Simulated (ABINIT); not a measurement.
# Beyond one shot: CsI (Pm-3m), part 3 of 3

How far does self-consistency move the gap of CsI (Pm-3m)?

ABINIT 10.8.3; LDA and many-body steps on it, plane waves. Known limits of the many-body steps: not at the basis limit; no spin-orbit coupling; coarse k mesh.

So far. Step 10 (evGW, cycle 1): Against G0W0 in ABINIT (2×2×2 mesh, 71 bands, screening to 106.1 eV, Godby-Needs plasmon pole), the gap moves by +0.688 eV. Step 13 (evGW, cycle 2): Against the cycle before, the gap moves by +0.059 eV.

### 15. Screening, 2×2×2 mesh, 71 bands, screening to 106.1 eV

This step: RPA screening on LDA from quasiparticle energies, plane waves, norm-conserving pseudopotentials.

run.abi

```
acell 3*1.0 Angstrom
rprim 
  4.566700000000 0.000000000000 0.000000000000
  0.000000000000 4.566700000000 0.000000000000
  0.000000000000 0.000000000000 4.566700000000
ntypat 2
znucl 55 53
natom 2
typat 1 2
xred 
  0.000000000000 0.000000000000 0.000000000000
  0.500000000000 0.500000000000 0.500000000000
pp_dirpath "pseudos"
pseudos "Cs.upf, I.upf"
ecut 31
ngkpt 2 2 2
nshiftk 1
shiftk 0 0 0
kptopt 1
chksymbreak 0
istwfk *1
occopt 1
irdwfk 1
optdriver 3
nband 71
ecuteps 3.9
inclvkb 2
awtr 1
symchi 1
irdqps 1
gwcalctyp 10
nqptdm 3
qptdm 
  0.5000000000 0.0000000000 0.0000000000
  0.5000000000 0.5000000000 0.0000000000
  0.5000000000 0.5000000000 0.5000000000
indata_prefix "in"
outdata_prefix "out"
tmpdata_prefix "tmp"
```

mrgscr.stdin

```
2
merged
q0_SCR
out_SCR
1
```

Run with:

```sh
> OMP_NUM_THREADS=1 mpirun -n 4 abinit run.abi > log; mrgscr < mrgscr.stdin
```

Numbers of over 12 decimals in the logs are rounded to 6 here.

The program printed:

```text
.Version 10.8.3 of ABINIT. v10.8.2 released Aug 2026.

 Symmetries : space group Pm -3 m (#221); Bravais cP (primitive cubic)
[... echo of the input left out ...]
== DATASET  1 ==================================================================
-   mpi_nproc: 4, omp_nthreads: 1 (-1 if OMP is not activated)

--- !DatasetInfo
iteration_state: {dtset: 1, }
dimensions: {natom: 2, nkpt: 4, mband: 71, nsppol: 1, nspinor: 1, nspden: 1, mpw: 5400, }
cutoff_energies: {ecut:  31.0, pawecutdg:  -1.0, }
[...]
q-point number  1        q = ( 0.500000, 0.000000, 0.000000) [r.l.u.]
--------------------------------------------------------------------------------
[... chi0 elements left out ...]
  Average fulfillment of the sum rule on Im[epsilon] for q-point    2 :    101.30  [%]

--------------------------------------------------------------------------------
  q-point number  2        q = ( 0.500000, 0.500000, 0.000000) [r.l.u.]
--------------------------------------------------------------------------------
[... chi0 elements left out ...]
  Average fulfillment of the sum rule on Im[epsilon] for q-point    3 :     95.17  [%]

 [... 1 further q-points ...]
```

Wall time 5.6 s (4 MPI ranks of Arm Neoverse N1, shared host); peak memory 0.19 GiB; 22 s of CPU time.

This step gave:

| Property | Result |
| --- | --- |
| plasma frequency | 15.22 eV |
| plane waves in the screening matrix | 251 |

This screening reads the quasiparticle levels of the cycle before.

### 16. evGW, cycle 3

This step: evGW on LDA, plane waves, norm-conserving pseudopotentials.

run.abi, as its differences from that of step 15:

```diff
@@ -23,12 +23,10 @@
 irdwfk 1
-optdriver 3
+optdriver 4
 nband 71
-ecuteps 3.9
-inclvkb 2
-awtr 1
-symchi 1
-irdqps 1
 gwcalctyp 10
-nqptdm 3
-qptdm 
+ecutsigx 31
+symsigma 1
+nkptgw 4
+kptgw 
+  0.0000000000 0.0000000000 0.0000000000
   0.5000000000 0.0000000000 0.0000000000
@@ -36,2 +34,11 @@
   0.5000000000 0.5000000000 0.5000000000
+bdgw 
+  1 14
+  1 14
+  1 14
+  1 14
+ecuteps 3.9
+irdscr 1
+ppmodel 1
+irdqps 1
 indata_prefix "in"
```

Run with:

```sh
> OMP_NUM_THREADS=1 mpirun -n 4 abinit run.abi > log
```

The program printed:

```text
.Version 10.8.3 of ABINIT. v10.8.2 released Aug 2026.

 Symmetries : space group Pm -3 m (#221); Bravais cP (primitive cubic)
[... echo of the input left out ...]
== DATASET  1 ==================================================================
-   mpi_nproc: 4, omp_nthreads: 1 (-1 if OMP is not activated)

--- !DatasetInfo
iteration_state: {dtset: 1, }
dimensions: {natom: 2, nkpt: 4, mband: 71, nsppol: 1, nspinor: 1, nspden: 1, mpw: 5400, }
cutoff_energies: {ecut:  31.0, pawecutdg:  -1.0, }
[...]
.  kptgw no:  2; Maximum DeltaE = (  -0.270   0.621) for band index:  2
.  kptgw no:  3; Maximum DeltaE = (  -0.501   0.421) for band index:  2
.  kptgw no:  4; Maximum DeltaE = (   0.524   0.073) for band index:  2

== END DATASET(S) ==============================================================
================================================================================

 -outvars: echo values of variables after computation  --------
           etotal      0.0000000000E+00
            nband          71
             nkpt           4
          spgroup         221
 [... the other variables as echoed above ...]

 Calculation completed.
```

Wall time 34 s (4 MPI ranks); peak memory 0.96 GiB.

Numbers from this step:

```
quasiparticle gap on the mesh                         : 6.076 eV
gap of the density functional on the mesh             : 3.524 eV
k of the valence top                                  : 0.5, 0.5, 0
k of the conduction bottom                            : 0, 0, 0
least direct quasiparticle gap on the computed points : 6.166 eV
```

Against the cycle before, the gap moves by +0.006 eV.

### 17. Side by side

Times are wall times on 4 MPI ranks of Arm Neoverse N1, shared host, good to a factor of about two. A run's time includes the screening step that it read.

```tsv
run	mesh	bands	screening cutoff (eV)	DFT gap (eV)	gap on the mesh (eV)	direct (eV)	ε∞ used	time
G0W0	2×2×2	71	106.1	3.524	5.323	5.415	4.38	18 s
evGW0, cycle 1	2×2×2	71	106.1	3.524	5.720	5.813	4.38	42 s
evGW0, cycle 2	2×2×2	71	106.1	3.524	5.610	5.701	4.38	42 s
evGW0, cycle 3	2×2×2	71	106.1	3.524	5.612	5.704	4.38	42 s
evGW, cycle 1	2×2×2	71	106.1	3.524	6.011	6.101	3.54	46 s
evGW, cycle 2	2×2×2	71	106.1	3.524	6.070	6.160	3.43	46 s
evGW, cycle 3	2×2×2	71	106.1	3.524	6.076	6.166	3.41	46 s
```

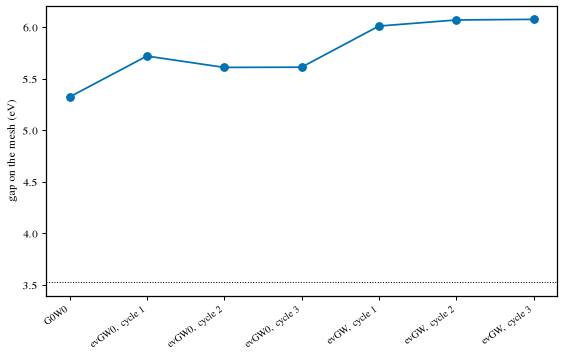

The gap through the cycles; the dotted line is the starting gap.

### 18. Outcome

```json
{"G0W0": "5.323 eV", "evGW0, cycle 1": "5.720 eV", "evGW0, cycle 2": "5.610 eV", "evGW0, cycle 3": "5.612 eV", "evGW, cycle 1": "6.011 eV", "evGW, cycle 2": "6.070 eV", "evGW, cycle 3": "6.076 eV", "known limits": "not at the basis limit; no spin-orbit coupling; coarse k mesh"}
```

Only the bands that the input lists are updated; the others, empty or deep, keep the functional's energies or take a rigid shift. The evGW loop starts from the last levels of evGW0, so its cycles and time come on top of those. evGW0 ends at 5.61 eV, +0.29 eV from G0W0, after 3 cycles that took 1.7 min beside the first screening; the last moved the gap by 0.002 eV. evGW ends at 6.08 eV, +0.75 eV from G0W0, after 3 cycles that took 2.3 min beside the first screening; the last moved the gap by 0.006 eV. The first cycle of evGW0 takes the full correction, without the factor Z, so it overshoots the one-shot value. Bands and cutoff are finite, so the gap is not at the basis limit. The miss can reach some tenths of an eV and take either sign; the mesh is an error of its own. The 2×2×2 mesh is coarse for this cell, which bears on the long-range parts of exchange and screening. In the updated screening the q = 0 part is built from Kohn-Sham bands under a rigid shift, the other q from the quasiparticle levels. The many-body steps are scalar-relativistic: spin-orbit coupling is not in them.

[Paths, hosts, dates, memory and timing lines, banners, echoed tables and standing remarks are left out of the program output.]

[Logs are printed without paths, hosts, clocks, repeated set-up lines and the standing remarks that a program may print on its own settings, such as how far it seeks lower states.]

[Runs of the session that timed out or met a known fault of the program may be left out.]

[Hosts, paths, dates, database ids (printed as entryN), source tags and the programs' standing remarks are cut or masked in the printed files.]

[G0W0 gaps are taken among the corrected bands and points alone; a level outside them can change the order at an edge.]

[Where the unnamed code stands beside ABINIT at settings called matched, ABINIT's density can come from a denser mesh and the files from another edition; pairs whose starting gaps differed by over 0.03 eV were left out, so agreement reads better than it is.]
